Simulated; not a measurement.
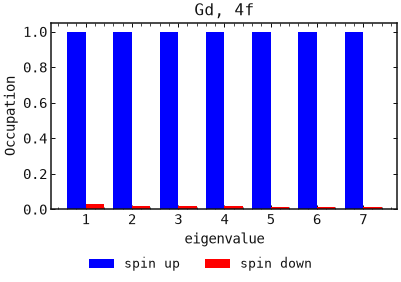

Eigenvalues of the local occupation matrix of the f shell (Löwdin-orthogonalised atomic projectors).

Structure: Gd$_{2}$Ga$_{5}$Cu$_{3}$, space group P-4m2, 20 atoms in the cell.

Level of theory: DFT PBEsol, scalar-relativistic, plane waves, PAW, spin-polarised, 4×4×2 k mesh, 420 eV cutoff, Gaussian smearing of 0.05 eV.

What configuration do these occupations show?

Counting eigenvalues over 0.6 as filled, Gd has 7 filled f states (f⁷), 7 up and 0 down; the eigenvalues sum to 7.1.

The run may have settled in a state above the lowest, so this need not be the ground state. Spin-orbit coupling is left out, which matters for Gd. Open shells can settle in several states, and this one need not be the lowest.

Run time: the PBEsol single point behind this (20 atoms in its input) took 31 s of wall time on 8 threads of Intel Xeon 6975P-C (Granite Rapids), with a peak memory of 3.4 GiB. The host was shared, so the time is rough. The program was a development build.
